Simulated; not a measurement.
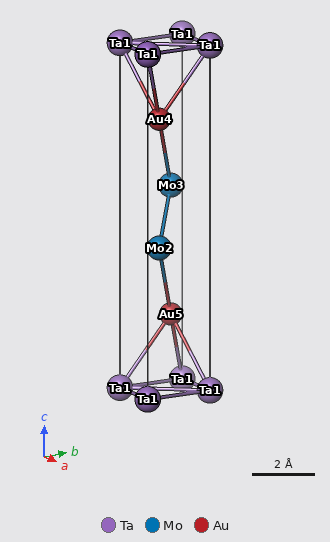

Fig. 1: The structure (ball-and-stick view of the cell of the calculation, seen slightly off an axis; atoms are numbered from 1 in the order of the input). An atom can appear more than once, as a periodic image.

## TaMo2Au2: band-structure calculation

- system: TaMo2Au2 (P-3m1, 5 atoms in the cell)
- method: DFT PBE, scalar-relativistic, plane waves, PAW, no spin polarisation

The structure was made by a generator, so it may or may not be a known phase. Figures and captions count atoms from 1; the log counts them from 0 in places.

## What the program printed
```
scf.n_extra_bands = 12 over 40 filled bands (N_el = 79.0): the run solves 52 bands
Engine: dft, aarch64-unknown-linux-gnu
Pseudopotentials: kind: paw
Pseudopotential: Ta, paw, valence charge 13, recommended cutoff 420 eV (normal), Ta.paw
Pseudopotential: Mo, paw, valence charge 14, recommended cutoff 420 eV (normal), Mo.paw
Pseudopotential: Au, paw, valence charge 19, recommended cutoff 420 eV (normal), Au.paw
Functional definition: PBE
  parameter kappa = 0.804
  parameter beta = 0.06672455060314922
  exchange = pbe_x(kappa = kappa, mu = beta*pi^2/3)
  correlation = pbe_c(beta = beta)
Crystal: 5 atoms, lattice volume = 87.361 Å³
Basis set: ecut = 420 eV, 1657 PW (Γ), exchange–correlation on 40×40×160 points (8 copies of the dense FFT grid, shifted against one another)
Bands: 52, of which v1, the nominal top of the filled ones, is band 40 counted from 1 (39 counted from 0)
Symmetry: 12 space group operations
Space group: P-3m1 (ITA 164), of the structure as read, at distance tolerance 4.4e-5 Å
k-points: 69 of 576
Non-local potential: Ta, projectors of the file, l = 0: 3, l = 1: 2, l = 2: 2, l = 3: 1
Non-local potential: Mo, projectors of the file, l = 0: 3, l = 1: 2, l = 2: 2, l = 3: 1
Non-local potential: Au, projectors of the file, l = 0: 3, l = 1: 2, l = 2: 2, l = 3: 1
PAW form: soft (Blöchl's): semilocal exchange-correlation on the pseudo side does not see the compensation charge
PAW one-centre angular grid: Ta, 590 points (default); XC on 64 Gauss nodes
PAW one-centre angular grid: Mo, 590 points (default); XC on 64 Gauss nodes
PAW one-centre angular grid: Au, 590 points (default); XC on 64 Gauss nodes
Initial density: superposition of atomic densities (neutral atoms: chi_scale 0, normalization atom), corrected by the library's trained network
Initial wavefunctions: pseudopotential atomic-orbital guess
Functional: x = pbe(κ = 0.804, μ = 0.2195149727645171), c = pbe(β = 0.06672455060314922)
SCF iter   1: F=—  HF=-46141.887630 eV  |F-HF|=—  |Δ(HF+E_count)|=         —  Δρ=8.13e-3  dr2=3.05e-1  ethr=1.77e-3  ⟨swp⟩=5.9  Hψ=12238  notcnv=0  defer=80
preconditioner: auto → Kerker (q_TF=auto, 2.683 Å⁻¹)  [metal: Δε(μ)=0.018 eV  Ē_g=7.333 eV  σ=0.100 eV  W_gap=0.10  n_scr=38 (ndim 8)  ℏωp=24.8 eV  f_vac=0.000  D(μ)=3.79/eV (n_scr^D=40)]
SCF iter   2: F=—  HF=-46141.879825 eV  |F-HF|=—  |Δ(HF+E_count)|=   7.80e-3  Δρ=4.79e-3  dr2=1.31e-1  ethr=3.86e-4  ⟨swp⟩=1.0  Hψ=4140  notcnv=0  defer=85
SCF iter   3: F=—  HF=-46141.870582 eV  |F-HF|=—  |Δ(HF+E_count)|=   9.24e-3  Δρ=8.76e-4  dr2=4.28e-3  ethr=1.66e-4  ⟨swp⟩=1.2  Hψ=3364  notcnv=0  defer=85
SCF iter   4: F=—  HF=-46141.870004 eV  |F-HF|=—  |Δ(HF+E_count)|=   5.77e-4  Δρ=2.69e-4  dr2=1.03e-4  ethr=5.42e-6  ⟨swp⟩=2.0  Hψ=4006  notcnv=0  defer=85
SCF iter   5: F=—  HF=-46141.869990 eV  |F-HF|=—  |Δ(HF+E_count)|=   1.49e-5  Δρ=6.41e-5  dr2=4.73e-6  ethr=1.31e-7  ⟨swp⟩=2.0  Hψ=4674  notcnv=0  defer=85
SCF iter   6: F=—  HF=-46141.869987 eV  |F-HF|=—  |Δ(HF+E_count)|=   2.14e-6  Δρ=1.26e-5  dr2=1.54e-7  ethr=5.99e-9  ⟨swp⟩=2.0  Hψ=4648  notcnv=0  defer=85
SCF iter   7: F=-46141.869987 eV  HF=-46141.869987 eV  |F-HF|=2.28e-9  |Δ(HF+E_count)|=   1.90e-8  Δρ=3.11e-6  dr2=8.22e-9  ethr=1.27e-10  ⟨swp⟩=13.4  Hψ=22416  notcnv=0
SCF 1 converged in 7 iterations: F = -46141.869987 eV  dr2 = 8.22e-9
  greatest PAW one-centre occupation: 1.000 electrons in one spin orbital (limit 2), on the Au atom at site 4 (counted from 0), in its partial waves of l = 0
NSCF: frozen V_eff on 129 k-points
NSCF: frozen V_eff on 119 k-points
SCF converged after 7 iterations
Free energy (F): -46141.869987 eV
Harris-Foulkes:  -46141.869987 eV  (|F-HF|=2.28e-9)
Internal energy: -46141.850613 eV  (E = F + TS)
E sigma→0 (E₀):  -46141.860300 eV
Entropy (-TS):   -0.019375 eV (-3.875 meV/atom)
Fermi energy:    19.392949 eV
--- Per-component energies (eV) ---
  E_band       = -721.240332
  E_kinetic    = 2455.058603
  E_local      = -6109.963566  (includes V_loc(G=0)·N_el)
  E_nonlocal   = 446.012351
  E_hartree    = 2410.701404
  E_xc         = -1041.358053
  E_vxc        = -1212.453701  (∫ρ·V_xc dr)
  E_paw        = -34210.468559  (= ΣΔE_a)
  E_vpaw       = -1121.299557  (= ΣTr[D̂ρ^β])
  E_aug_tail   = 0.003037  (compensation charges beyond the density's cutoff)
  E_ewald      = -10091.835830
  E_smearing   = -0.019375  (= −TS)
  E_closure    = 0.000000  (closes the sum)
  Σ components = -46141.869987   (vs F -46141.869987, Δ=0.00e0)
--- Forces (eV/Å), atoms counted from 1 ---
  atom   1  Ta    -0.00000000     0.00000000     0.00000000
  atom   2  Mo     0.00000000     0.00000000    -0.00546925
  atom   3  Mo     0.00000000     0.00000000     0.00546925
  atom   4  Au     0.00000000     0.00000000     0.00369844
  atom   5  Au     0.00000000     0.00000000    -0.00369844
  max |Σ_I F_I| component: 3.70e-17 eV/Å
--- Stress (GPa, compression-positive) ---
        0.015078       0.000000       0.000000
        0.000000       0.015078       0.000000
        0.000000       0.000000       0.027935
  P = ⅓ Tr σ = 0.0194 GPa (0.194 kbar)
--- Band table (eV; the first three rows and the last of 69) ---
  k-point 0: bands = ["-86.4291", "-86.4291", "-48.7001", "-41.4688", "-41.0614", "-37.9396", "-37.9390", "-37.7501", "-37.7501", "-37.7500", "-37.7500", "-16.0882", "-15.3967", "-15.2309", "-15.2309", "-14.8285", "-14.8285", "-14.7938", "-14.7056", "-14.7056", "10.5853", "11.6288", "12.9673", "13.5169", "13.9114", "14.7808", "14.7808", "14.8480", "14.8480", "15.3265", "15.6687", "15.6687", "15.7667", "15.7667", "16.8880", "17.9910", "17.9910", "18.0645", "18.0645", "18.4657", "18.6928", "20.1628", "20.1628", "21.2481", "21.2481", "21.5857", "22.8167", "22.8167", "22.9616", "22.9616", "28.1556", "28.6781"]
  k-point 1: bands = ["-86.4291", "-86.4291", "-48.7001", "-41.4688", "-41.0614", "-37.9397", "-37.9389", "-37.7500", "-37.7500", "-37.7500", "-37.7500", "-16.0882", "-15.3967", "-15.2309", "-15.2309", "-14.8285", "-14.8285", "-14.7939", "-14.7056", "-14.7056", "10.6326", "11.5219", "12.9592", "13.4476", "14.1684", "14.7864", "14.7864", "14.8420", "14.8420", "15.3976", "15.6475", "15.6475", "15.7916", "15.7916", "16.5418", "17.9920", "17.9920", "18.0530", "18.0530", "18.2966", "19.0087", "20.1793", "20.1793", "21.2497", "21.2497", "21.6954", "22.7393", "22.7393", "23.0270", "23.0270", "27.2729", "29.6108"]
  k-point 2: bands = ["-86.4291", "-86.4291", "-48.7001", "-41.4688", "-41.0614", "-37.9397", "-37.9389", "-37.7500", "-37.7500", "-37.7500", "-37.7500", "-16.0882", "-15.3966", "-15.2309", "-15.2309", "-14.8285", "-14.8285", "-14.7939", "-14.7056", "-14.7056", "10.6905", "11.4092", "12.9521", "13.4164", "14.3922", "14.7937", "14.7937", "14.8343", "14.8343", "15.6000", "15.6320", "15.6320", "15.8109", "15.8109", "16.0732", "17.9930", "17.9930", "18.0416", "18.0416", "18.2448", "19.1840", "20.1959", "20.1959", "21.2515", "21.2515", "21.8179", "22.6862", "22.6862", "23.0679", "23.0679", "26.8042", "30.0768"]
  k-point 68: bands = ["-86.4242", "-86.4242", "-48.6371", "-41.1771", "-41.1771", "-37.9257", "-37.9257", "-37.8268", "-37.8265", "-37.8264", "-37.8264", "-15.9523", "-15.9523", "-15.8213", "-15.2718", "-15.2302", "-15.2302", "-15.0805", "-14.8563", "-14.8563", "13.8793", "14.0611", "14.0611", "14.1825", "14.4308", "14.4308", "14.6099", "14.6129", "14.6129", "14.7539", "16.0453", "17.2910", "17.2910", "17.9927", "18.0409", "18.0409", "18.7605", "18.7605", "19.2984", "19.3342", "19.3342", "20.9456", "21.9786", "21.9786", "22.5112", "23.6359", "23.6359", "23.8975", "24.7145", "24.7145", "25.2977", "28.0275"]
--- Löwdin populations: 5 sites ---
  site symbol       q [e]
     0     Ta     13.0118
     1     Mo     14.0525
     2     Mo     14.0525
     3     Au     18.6538
     4     Au     18.6538
  spilling = 0.007286 (of n_electrons = 79.000000)
--- Bader charges: 5 sites ---
  site symbol  charge [e]  shift [e]
     0     Ta      0.7809     0.0002
     1     Mo      0.2537     0.0000
     2     Mo      0.2537     0.0000
     3     Au     -0.6442     0.0001
     4     Au     -0.6442     0.0001
  estimated error of the sums over rays = 4.1e-4 e
```

## File bader_charges.tsv
```
# site	symbol	x_ang	y_ang	z_ang	partial_charge_e	electrons	volume_ang3	relative_density_drop	shared_charge_e	partial_wave_shift_e
# quadrature_error_electrons = 4.1e-4
0	Ta	0.0000	0.0000	0.0000	0.78091	72.21909	16.45	-	0.78091	0.00016
1	Mo	1.4949	0.8631	4.7260	0.25372	41.74628	15.60	-	0.25372	0.00000
2	Mo	0.0000	1.7262	6.5587	0.25374	41.74626	15.60	-	0.25374	0.00000
3	Au	1.4949	0.8631	8.9399	-0.64418	79.64418	19.86	-	-0.64418	0.00008
4	Au	0.0000	1.7262	2.3448	-0.64419	79.64419	19.86	-	-0.64419	0.00008
```

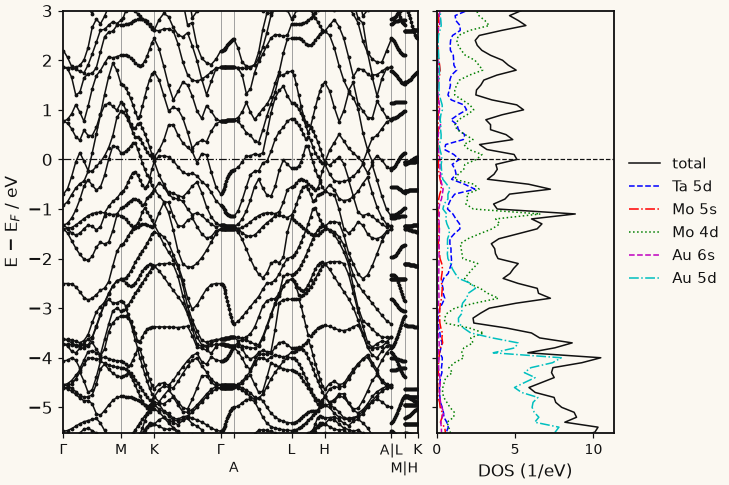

Fig. 2: Band structure along Γ–M–K–Γ–A–L–H–A|L–M|H–K and density of states (projected on Löwdin-orthogonalised atomic shells), with energies from the Fermi level. Bands cross the Fermi level: a metal at this level of theory.

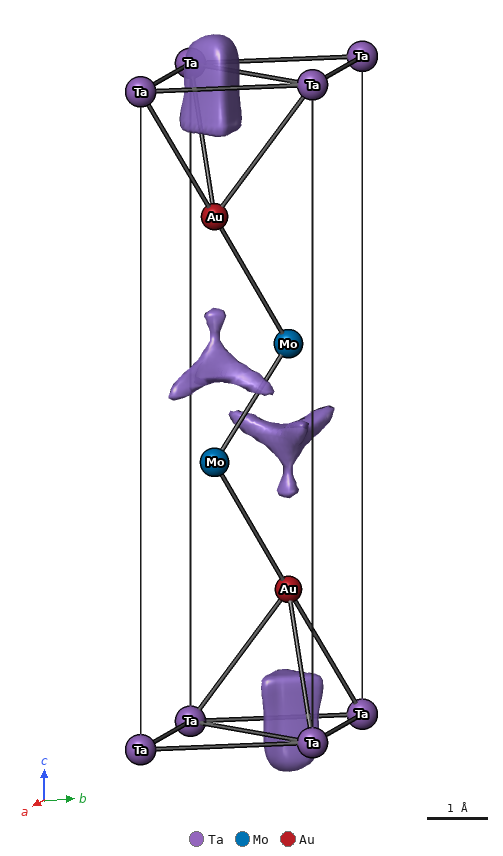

Fig. 3: Isosurface of the electron localisation function at 0.4 (purple), seen slightly off an axis. Only the valence region is drawn (cores and ρ < 0.01 e/Å³ removed). Sticks mark near contacts. The outline is the cell set on symmetry axes. Values along the shortest contacts: Mo–Mo (2.52 Å): the ELF is about 0.35 at the midpoint (no shared electron pair). Ta–Au (2.91 Å): the ELF is about 0.35 at the midpoint (ionic bonding with no shared pair). In a PAW calculation such maps are meaningful between the atoms, not at the nuclei.

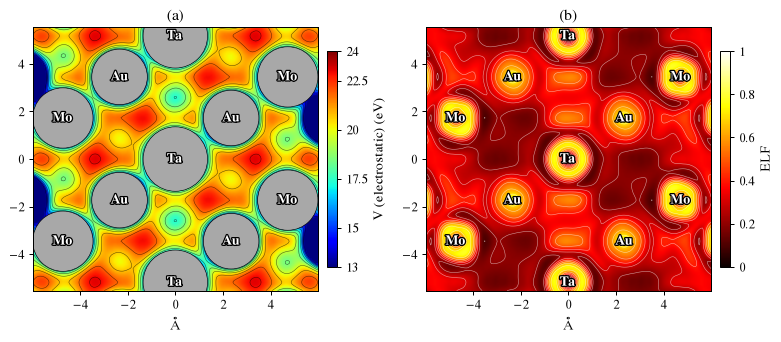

Fig. 4: (a) electrostatic potential energy of an electron; (b) ELF on the (110) plane of the conventional cell. Grey discs, where drawn, cover atomic cores. The section cuts through Ta, Mo and Au sites. Ta–Au (2.91 Å): the ELF is about 0.35 at the midpoint (a largely ionic contact). Mo–Au (2.94 Å): the ELF is about 0.25 at the midpoint; no shared electron pair. The ELF has a maximum of about 0.55 in the space between the atoms. The strong features right at Ta, Mo and Au lie inside the PAW spheres (semicore, d or f shells) and say nothing about bonding. Outside the cores the potential energy rises away from the atoms and is highest about 2.0 Å from the nearest atoms; outside the discs it spans about 9 eV, and its zero is arbitrary.

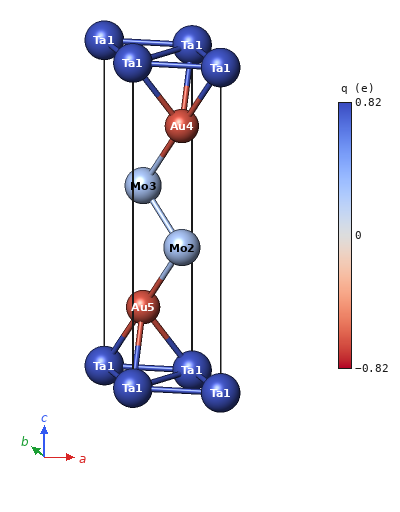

Fig. 5: Bader charges, as the colour of each atom (ball-and-stick view of the cell of the calculation, seen slightly off an axis; atoms are numbered from 1 in the order of the input). By element: Ta +0.78, Mo +0.25 and Au −0.64 e.

This output came from the following input.

## Input
```yaml
crystal:
  lattice:
    - [2.9898479972, 0.0, 0.0]
    - [-1.4949239986, 2.589284319, 0.0]
    - [0.0, 0.0, 11.2847096952]
  atoms:
    - { symbol: Ta, position: [0.0, 0.0, 0.0] }
    - { symbol: Mo, position: [0.6666666667, 0.3333333333, 0.4187974335] }
    - { symbol: Mo, position: [0.3333333333, 0.6666666667, 0.5812025665] }
    - { symbol: Au, position: [0.6666666667, 0.3333333333, 0.7922150441] }
    - { symbol: Au, position: [0.3333333333, 0.6666666667, 0.2077849559] }
basis:
  ecutwfc: 420
kpoints:
  mp_grid: { grid: [12, 12, 4] }
  band_path:
    path:
      - [[0.0, 0.0, 0.0], [0.5, 0.0, 0.0], [0.33333333, 0.33333333, 0.0], [0.0, 0.0, 0.0], [0.0, 0.0, 0.5], [0.5, 0.0, 0.5], [0.33333333, 0.33333333, 0.5], [0.0, 0.0, 0.5]]
      - [[0.5, 0.0, 0.5], [0.5, 0.0, 0.0]]
      - [[0.33333333, 0.33333333, 0.5], [0.33333333, 0.33333333, 0.0]]
    npoints: 14
hamiltonian:
  xc: pbe
scf:
  occupations: { method: gaussian, width: 0.1 }
  n_extra_bands: 12
output:
  forces: true
  stress: true
  eigenvalues: true
  populations: true
  dos: { projected: true, de: 0.02, nscf_kmesh: { grid: [15, 15, 5] } }
  bader: true
  write_density: true
  write_potential: true
  elf: true
  volumetric_format: npy
```

Run as:
```bash
dft run input.yaml --threads 1 --pin off --max-ram 2560MiB --backend cpu --events-out ev --progress --plain --runs-dir out
```

## Summary

| quantity | value |
| --- | --- |
| outcome | converged |
| space group (tolerance 0.01 Å) | P-3m1 (164) |
| electrons treated | 79 |
| free energy | −46141.8700 eV |
| Fermi energy | 19.393 eV |
| gap on the k-point mesh | none (metallic) |
| pressure | 0.02 GPa |
| largest force (length of the vector) | 0.005 eV/Å |
| hardware | 1 thread of Arm Neoverse N1, 54 GiB of memory available, shared host |
| wall time | 2.3 min |
| peak memory | 0.62 GiB |

## Notes

Spin–orbit coupling is left out, which matters for Au and Ta.
